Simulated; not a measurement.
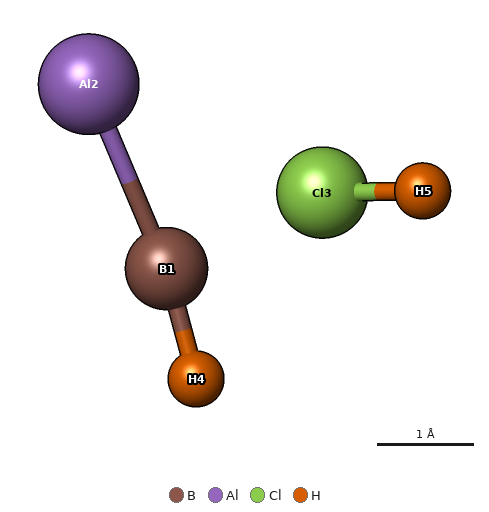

Figure 1. The structure (ball-and-stick view, seen at a tilt; atoms are numbered from 1 in the order of the input). Sticks mark near contacts.

Single-point calculation of AlBH₂Cl

- system: AlBH₂Cl, multiplicity 2
- method: UHF-CCSD(T), frozen core/def2-TZVPP

The geometry comes from this level: PBE0-D4/def2-TZVP.

### The input
```yaml
crystal:
  periodic: [false, false, false]
  atoms:
    - {symbol: B, position_ang: [-0.940130, 0.015612, -0.392149]}
    - {symbol: Al, position_ang: [-0.290224, 1.685776, -1.544267]}
    - {symbol: Cl, position_ang: [1.218574, -0.617162, 0.194337]}
    - {symbol: H, position_ang: [-1.506935, -0.855787, 0.206075]}
    - {symbol: H, position_ang: [1.330264, -0.161906, 1.392449]}
basis:
  gaussian: {orbitals: def2-TZVPP}
magnetization: {spin_polarized: true, initial_magnetization: 1}
correlation: {method: ccsd_t}
scf: {omitted_lower_state_checks: [cluster_reference]}
```

Launch command:
```bash
dft run in.yaml --threads 2 --pin off --events-out ev --progress --plain --max-ram 4352MiB
```

### Log
```
Functional definition: HF
  name "HF"
  cite "Fock, Z. Phys. 61, 126 (1930) doi:10.1007/BF01340294"
  parent pbe
  exchange = exact_x
  correlation = 0
these checks for a lower state are left out or cut short: cluster_reference
851 factors; integrals over basis functions are off by at most 1.0e-3 eV
mean field evaluation 1: about -19785.6621 eV, gradient 1.1e1 eV
mean field evaluation 2: about -19785.6648 eV, gradient 1.1e1 eV
mean field evaluation 4: about -19787.1183 eV, gradient 1.8e0 eV
mean field evaluation 8: about -19787.1816 eV, gradient 2.0e-1 eV
mean field evaluation 16: about -19787.1846 eV, gradient 6.5e-2 eV
mean field evaluation 32: about -19787.2114 eV, gradient 4.0e-1 eV
mean field evaluation 64: about -19785.9883 eV, gradient 1.1e-3 eV
mean field -19787.22128608 eV, -727.1669700032 hartree, gradient 2.4e-6 eV, S^2 1.029403; 6 other end points of the search recorded, 0 dependent functions left out
11 core orbitals not correlated: weight in the atoms' cores, before any rotation towards them, 1.000 or more for the frozen orbitals, at most 0.000 for the correlated occupied ones
reference -19787.22128608 eV, -727.1669700032 hartree; 8, 7 occupied and 124, 125 virtual orbitals, 851 factors
second order -9.16782824 eV of doubles, -0.00000000 eV of singles
cycle   1  -10.03953512 eV  change   -8.7e-1 eV  update   9.1e-2
cycle   2  -10.44940273 eV  change   -4.1e-1 eV  update   5.0e-2
cycle   3  -10.52964906 eV  change   -8.0e-2 eV  update   3.3e-2
cycle   4  -10.56072103 eV  change   -3.1e-2 eV  update   2.4e-2
cycle   5  -10.59248730 eV  change   -3.2e-2 eV  update   1.4e-2
cycle   6  -10.60679063 eV  change   -1.4e-2 eV  update   7.1e-3
cycle   7  -10.61088120 eV  change   -4.1e-3 eV  update   3.6e-3
cycle   8  -10.61237439 eV  change   -1.5e-3 eV  update   1.8e-3
cycle   9  -10.61258427 eV  change   -2.1e-4 eV  update   9.8e-4
cycle  10  -10.61281107 eV  change   -2.3e-4 eV  update   4.2e-4
cycle  11  -10.61299342 eV  change   -1.8e-4 eV  update   2.0e-4
cycle  12  -10.61299627 eV  change   -2.9e-6 eV  update   1.1e-4
cycle  13  -10.61298350 eV  change    1.3e-5 eV  update   5.8e-5
cycle  14  -10.61295869 eV  change    2.5e-5 eV  update   3.0e-5
cycle  15  -10.61294997 eV  change    8.7e-6 eV  update   1.6e-5
cycle  16  -10.61294450 eV  change    5.5e-6 eV  update   8.4e-6
```

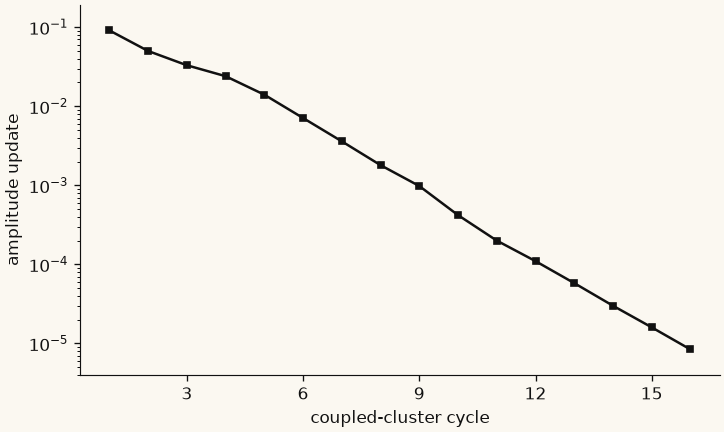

Figure 2. Convergence of the coupled-cluster equations: amplitude update against the coupled-cluster cycle. The residual falls at every step.

```
perturbative correction -0.43952240 eV, -0.0161521502 hartree
Total energy: -19798.27375298 eV, -727.5731406700 hartree
Checks for a lower state left out: cluster_reference
```

### Results in brief

```csv
quantity,value
outcome,converged
total energy,−19798.2738 eV
mean-field energy,−19787.2213 eV
CCSD correlation,−10.6129 eV
(T) correction,−0.4395 eV
T1 diagnostic,0.057
⟨S²⟩,1.029
SCF solution under orbital rotations,stable
hardware,"2 threads of Arm Neoverse V1, 95 GiB of memory available, shared host"
wall time,54 s (CPU time 1.8 min)
peak memory,1.7 GiB
```

### Remarks

⟨S²⟩ is 1.03 against 0.75 for a pure state: the solution is spin-contaminated.
